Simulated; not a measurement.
A series of runs on BaTiO3 (R3m).

```
Ba Ti O
1.0
     2.82737    1.63238    2.31839
    -2.82737    1.63238    2.31839
     0.00000   -3.26476    2.31839
Ba Ti O
1 1 3
Direct
  0.00000 0.00000 0.00000
  0.48450 0.48450 0.48450
  0.50860 0.50860 0.01750
  0.01750 0.50860 0.50860
  0.50860 0.01750 0.50860
```

The cell and positions come from the Crystallography Open Database and are kept as given unless a step says otherwise. Spin-orbit coupling is left out unless a run names it.

Gaps on one mesh (4×4×4 mesh, 267 empty bands, screening to 150 eV, PAW set soft_1 files) as the start is changed. Program: an electronic-structure code.

```csv
run,U (eV),start gap (eV),G0W0 gap (eV)
LDA,0,2.354,4.097
"LDA+U(Ti-d,4)",4,2.731,3.837
"LDA+U(Ti-d,8)",8,3.273,3.544
```

**Question.** Fit the last column against U by a straight line and predict the withheld run, LDA+U(Ti-d,1) (U = 1). How good is the prediction?

Least squares: the means are x = 4 and y = 3.826 eV; Σ(x − x̄)(y − ȳ) = -2.211 and Σ(x − x̄)² = 32, so the slope is -0.06909.

G0W0: 4.102 −0.0691 x eV, with an r.m.s. residual of 0.008 eV. It predicts 4.033 eV; the run gave 4.036 eV, a miss of +0.003 eV, 1 % of the range of the series. The prediction is good.

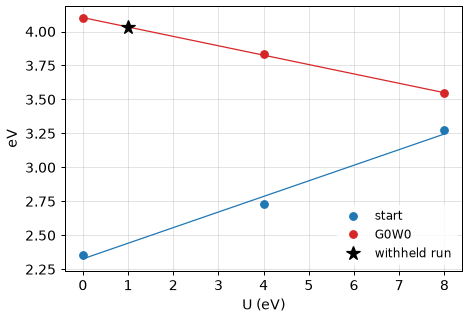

The fit and the withheld run.

The slopes are 0.115 (start) and -0.069 (G0W0) eV per unit.

Limits: not at the basis limit; no spin-orbit coupling; coarse k mesh.

Wall times in the study that this comes from, which may hold more runs than are used here (G0W0, BaTiO3, 5 atoms, k-mesh 4×4×4, cutoff 420 eV, 267 empty bands, screening cutoff 150 eV, contour deformation), all on 1 × NVIDIA H100 80GB HBM3 (shared by up to 3 runs) with 4 threads of AMD EPYC 7R13 (Zen 3), shared host:

| level | runs | wall time |
| --- | --- | --- |
| LDA | 1 | 13 s |
| LDA+U | 3 | 8.5 to 12 s each |

[Paths, hosts, dates, memory and timing lines, banners, echoed tables and standing remarks are left out of the program output.]

[Logs are printed without paths, hosts, clocks, repeated set-up lines and the standing remarks that a program may print on its own settings, such as how far it seeks lower states.]

[Runs of the session that timed out or met a known fault of the program may be left out.]

[Cells called generated may have been cut or substituted from an entry of the Crystallography Open Database or the Materials Project.]

[Hosts, paths, dates, database ids (printed as entryN), source tags and the programs' standing remarks are cut or masked in the printed files.]
